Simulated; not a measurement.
# Relaxation around Ge on the Ga site in Ga₂O₃

Ge on the Ga site in Ga₂O₃, a crystal with space group C2/m: charge state −1, in a supercell of 120 atoms. The atoms were relaxed with r²SCAN.

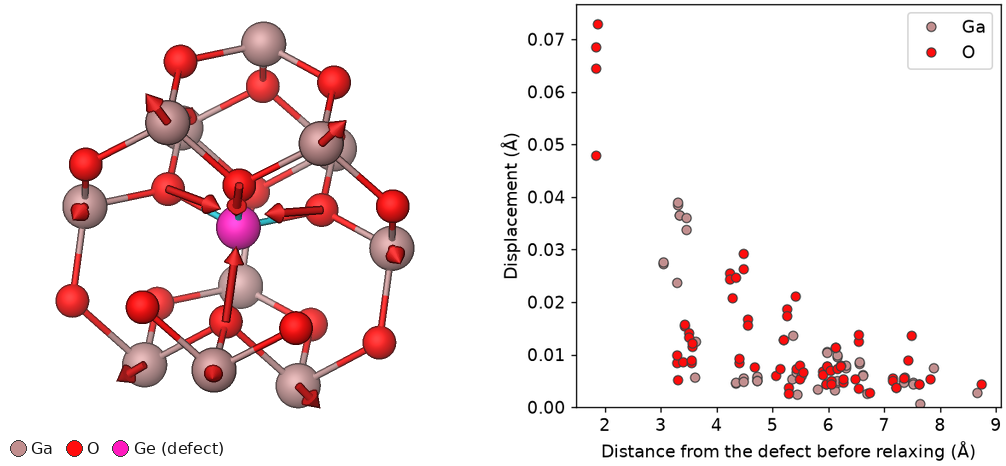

Left: the surroundings of the defect before relaxing, with arrows 21 times as long as the displacements. Right: how far each other atom moves.

The nearest neighbours of the Ge atom are four O. Their distance from it shrinks from 1.84 to 1.78 Å on average. The largest displacement of another atom is 0.07 Å; beyond 4.6 Å, half the shortest distance between a defect and its periodic image, no atom moves by more than 0.03 Å.

Run time: 14 s on 1 × NVIDIA GB200 (shared by up to 2 runs) with 32 threads of Arm Neoverse V2, shared host (relaxation of atoms, r2SCAN, Ga47GeO72, 120 atoms, charge -1, k-mesh 1×1×1, cutoff 500 eV).
